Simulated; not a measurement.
# Ti³⁺ in [Ar] 3d1: an all-electron calculation

Aim: the levels, the sizes of the orbitals and the parts of the energy of the titanium ion Ti3+.

The numbers are computed with a radial shooting solver on a logarithmic mesh, Libxc functionals (Dirac Kohn-Sham, PBE, spin-unpolarised, spherical densities, finite nucleus; open shells are shared between the two j in proportion to 2j + 1), except any that are marked as measured or tabulated.

## (1) What is computed

```
element            : titanium (Z = 22)
charge             : +3
electrons          : 19
configuration      : [Ar] 3d1
nuclear rms radius : 3.5921 fm
```

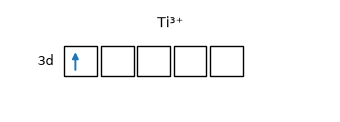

The shells outside the core, filled by Hund's rule for the drawing.

## (2) Self-consistent calculation

The run's settings:

```text
Z 22
configuration [Ar] 3d1
relativity Dirac
functional pbe,pbe
spin unpolarised
j_filling average
nucleus finite rms 3.5921 fm
c 137.035999084
```

What does the calculation give?

As calculated:

| quantity | value |
| --- | --- |
| total energy | -851.81214 hartree |
| exchange-correlation share of it | 4.83 % |
| −T/E | 1.0098 |
| highest occupied level | 3d5/2, -34.666 eV |
| most extended occupied level | 3d5/2, <r> = 1.26 bohr |
| radius at density 0.001 e/bohr³ | 2.78 bohr |
| maxima of the radial density | 3 |
| ionisation energy, NIST | 43.267 (exp.) eV |

What this shows: The radial density shows 3 maxima for 3 occupied principal shells. Relativity lifts −T/E to 1.010. Minus the highest eigenvalue, 34.666 eV, is 80 % of the tabulated ionisation energy (43.267 eV); the potential of a semilocal functional falls off too fast, so its top eigenvalue is too shallow. Spin polarisation and multiplet splitting are left out.

**Sources of the measured values.**

NIST reports: ionisation energy of Ti³⁺ 43.2672 eV.

The run behind this took 0.04 s on one thread (processor not recorded).
